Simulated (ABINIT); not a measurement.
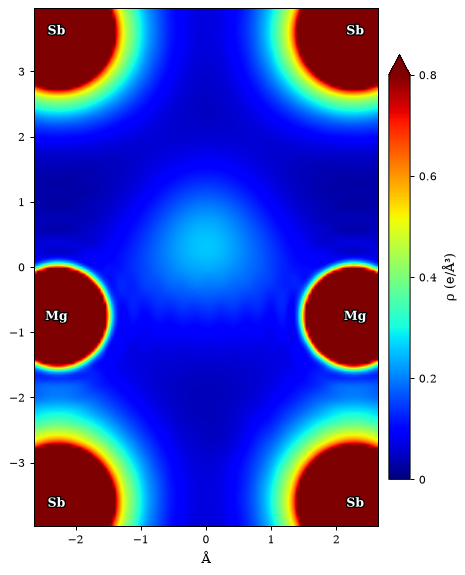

Figure 1: Mg3Sb2. Valence pseudo-density on the (100) plane of the conventional cell.

Space group P-3m1.

Computed with ABINIT 10.8.3, Kohn-Sham DFT of a periodic cell, TB-mBJ, JTH PAW LDA v2.0.

Core electrons are frozen (PAW), and the valence fields are smoothed inside the atomic spheres.

### What do the fields say about this system?

The section cuts through Sb and Mg sites.
Mg–Sb (2.86 Å): ρ at the midpoint is about 0.27 e/Å³.
Between the atoms the lowest density in this plane is 0.03 e/Å³.

Time and hardware: the TB-mBJ band structure behind this (5 atoms in its input) took 8 min (wall time) on 4 MPI ranks of Arm Neoverse V1. The host was shared with other jobs.
